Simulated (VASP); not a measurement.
# Electron bands of CdGeAs₂

CdGeAs₂ (space group I4̄2d, No. 122); a = 5.949 Å and c = 11.290 Å. These bands were taken from a PBEsol calculation by VASP (5 × 5 × 5 k-points). Dots are the computed points. Zero is the top of the valence band.

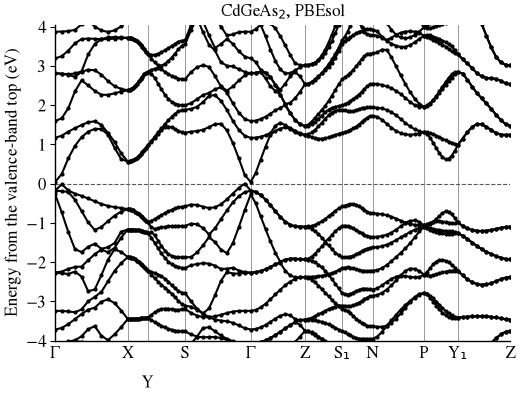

Along this path the valence-band top lies between Γ and S (about 9 % of the way from Γ) and the conduction-band bottom at Γ. That makes an indirect gap of 0.04 eV. Vertical transitions start at 0.22 eV, between Γ and S (about 9 % of the way from Γ). Spin–orbit coupling isn't included.

```
point  highest filled (eV)  lowest empty (eV)  difference (eV)
    Γ                −0.18               0.04             0.22
    X                −0.65               0.56             1.21
    Y                −0.99               0.98             1.97
    S                −0.58               1.30             1.88
    Z                −1.10               1.25             2.34
   S₁                −0.58               1.30             1.88
    N                −0.76               1.73             2.49
    P                −1.07               1.30             2.37
   Y₁                −0.99               0.98             1.97
```

Run time: 3.1 min on 4 MPI ranks of AMD EPYC 9R45 (Zen 5), shared host (VASP, SCF and bands, PBEsol, CdGeAs2, 8 atoms, k-mesh 5×5×5, cutoff 410 eV).
